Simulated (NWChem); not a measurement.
**BrF (SMILES FBr) at wB97X/jorge-TZP**

Aim: the electronic atomisation energy of BrF at wB97X/jorge-TZP, from 3 runs. 

The calculation is run with NWChem 7.3.0.

**What was measured.**

From NIST CCCBDB, for the gas: dipole moment 1.42 D.

The results are compared with them further down.

### 1 The system as given

The species is BrF (2 atoms), meant as a singlet with charge 0. SMILES: `FBr`. The coordinates come from a PBE0-D4/def2-TZVP relaxation.

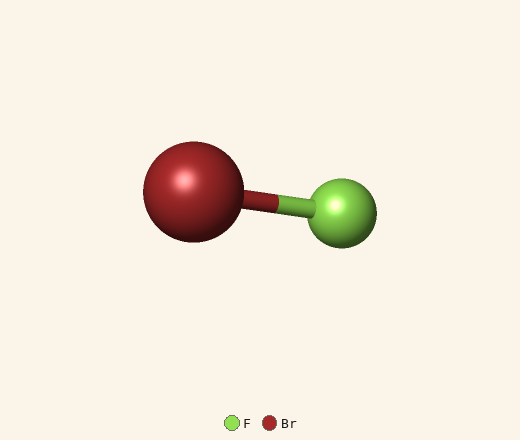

The structure, seen from a chosen angle (fluorine green, bromine red).

### 2 A single-point energy at wB97X/jorge-TZP

Contents of m1.nw:

```
start m1
memory 2200 mb
charge 0
geometry units angstrom noautosym nocenter noautoz
   F     0.000000    0.000000    0.023210
   Br    0.000000    0.000000    1.776730
end
basis spherical bse
   * library jorge-TZP
end
dft
   xc wb97x
   grid fine
   convergence energy 1e-08
   iterations 100
   mulliken
   noprint "final vectors analysis"
end
task dft
```

Launch:

```
nwchem m1.nw > m1.out
```

The log of the run:

```text
[...]
          Wavefunction type:  closed shell.
          No. of atoms     :     2
          No. of electrons :    44
[...]
          Charge           :     0
          Spin multiplicity:     1
[...]
          AO basis - number of functions:    96
[...]
              XC Information
              --------------
                       wb97x  Method XC Functional
                     Hartree-Fock (Exact) Exchange  1.000
                         wb97x Exchange Functional  1.000
                      wb97x Correlation Functional  1.000
[...]
 d= 0,ls=0.0,diis     1  -2673.9116053485 -2.77D+03  5.01D-03  9.14D+00     3.7
[...]
 d= 0,ls=0.0,diis     9  -2673.9541592547 -3.25D-09  6.15D-07  3.03D-09    31.6
         Total DFT energy =    -2673.954159254650
      One electron energy =    -3909.962287771291
           Coulomb energy =     1242.746556184115
    Exchange-Corr. energy =     -101.799124685418
 Nuclear repulsion energy =       95.060697017944
[...]
      Total Density - Mulliken Population Analysis
     ---------------------------------------------
    Atom       Charge   Shell Charges
 -----------   ------   -------------------------------------------------------
    1 F    9     9.43   0.58  1.38  0.25  0.95  0.83  2.24  2.07  1.12  0.00  0.01  0.00
    2 Br  35    34.57   0.44  0.80  0.65  0.18  1.92  0.97  1.00  1.13  0.87  5.66  1.14  5.05  1.13  2.59  1.03  5.45  3.53  1.03  0.00  0.00  0.00
[...]
```

It took 32 s on 1 thread of Intel Xeon 6975P-C (Granite Rapids), shared host; peak memory 0.11 GiB.

### 3 The Br atom

Contents of br.nw:

```
start br
title "bromine fluoride"
memory 2200 mb
charge 0

geometry noautosym nocenter noautoz
  Br    0.000000    0.000000    0.000000
end

basis spherical bse
  Br library jorge-TZP
end

dft
  xc wb97x
  mult 2
  grid fine
  convergence energy 1e-08
  iterations 100
  mulliken
  print low
end

task dft
```

Run the same way, it converges to -2574.12413 Eh (log not shown).

### 4 The F atom at the same level

Contents of m1.nw:

```
start m1
memory stack 880 mb heap 220 mb global 1100 mb

geometry noautosym nocenter noautoz
   F        0.000000       0.000000       0.000000
end

basis spherical bse
   * library jorge-TZP
end

dft
   xc wb97x
   mult 2
   grid fine
   convergence energy 1e-08
   iterations 100
   mulliken
   noprint "final vectors analysis"
end

task dft
```

Run the same way, it converges to -99.74336 Eh (log not shown).

### 5 Outcome

Level: wB97X/jorge-TZP.

| quantity | value |
| --- | --- |
| molecule: total energy | -2673.95416 Eh |
| molecule: dipole moment | 1.83 D |
| Br atom: total energy | -2574.12413 Eh |
| Br atom: ⟨S²⟩ | 0.751 |
| F atom: total energy | -99.74336 Eh |
| F atom: ⟨S²⟩ | 0.752 |
| electronic atomisation energy | 2.358 eV |

In words: Taking the molecule apart into free atoms costs 2.36 eV (54 kcal/mol), before zero-point energy and without spin-orbit coupling. At wB97X/jorge-TZP: Experiment gives 1.42 D for the dipole moment (NIST CCCBDB), so the computed value is 0.41 D (29 %) too high.
